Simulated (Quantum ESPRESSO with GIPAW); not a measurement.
# CaF₂: what parts the ¹⁹F shieldings of F(1) and F(2)

CaF₂ (space group Pmc2₁, No. 26). The magnetic shielding tensors come from a GIPAW calculation (PBEsol, Quantum ESPRESSO), after the atoms had been relaxed in the given cell. The method adds up four parts: the currents of the core electrons, of the valence electrons as smooth waves, and two corrections for what these waves miss close to the nucleus, one diamagnetic and one paramagnetic.

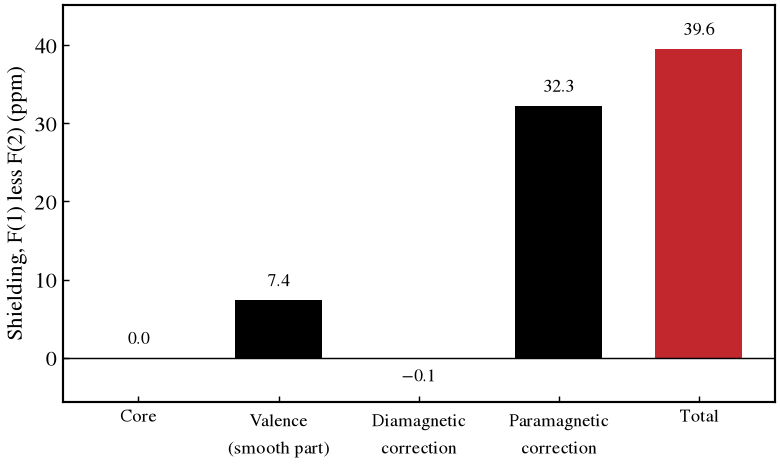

| site | neighbours | core | valence | diamagnetic corr. | paramagnetic corr. | shielding (ppm) |
| --- | --- | --- | --- | --- | --- | --- |
| F(2) | three Ca at 2.22 to 2.31 Å | 305.8 | 65.9 | 43.2 | −249.0 | 165.9 |
| F(1) | four Ca at 2.41 to 2.43 Å | 305.8 | 73.3 | 43.0 | −216.8 | 205.4 |

F(1) is shielded by 39.6 ppm more than F(2). Most of this, 32.3 ppm, comes from the paramagnetic correction. The core part is that of the free atom and so the same on both. Paramagnetic currents need empty states that the field can mix in, so they answer to bonding far more than diamagnetic ones do. CaF₂ normally takes another structure (Fm3̄m).

Wall times in the study that this comes from, which may hold more runs than are used here (PBEsol, CaF2, 6 atoms, k-mesh 5×5×3, cutoff 55 Ry), all on 4 MPI ranks of Arm Neoverse V2, shared host:

| program | run | wall time |
| --- | --- | --- |
| Quantum ESPRESSO's pw.x | SCF | 27 s |
| Quantum ESPRESSO's gipaw.x | NMR shieldings | 2.9 min |

Each time is that of one step. Some steps read the files of earlier runs, which need not all be listed here.

[This study's Quantum ESPRESSO runs used a patched development version (8.0dev).]
